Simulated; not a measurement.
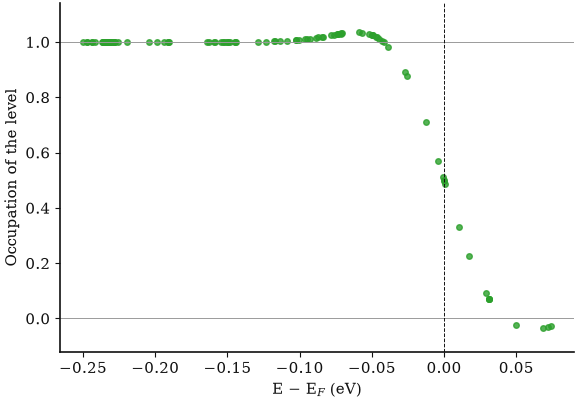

Occupations of the one-electron levels of the k mesh against their energy, from a run on YbBi2ClO4, space group P4/mmm (No. 123), 8 atoms in the cell, with the program.

Which smearing scheme was used (Fermi-Dirac, Gaussian, Methfessel-Paxton or cold), and about what width?

Methfessel-Paxton smearing with a width of 0.05 eV. The occupations overshoot on both sides, up to 1.035 below the Fermi level and down to −0.033 above it; for the first-order scheme these extremes (±0.035) lie 1.22 widths, here 0.06 eV, from the Fermi level.

The run behind this (8 atoms in its input) needed 38 s of wall time on one thread of Arm Neoverse V1. The host was shared, so the time is rough. The program was a development build.
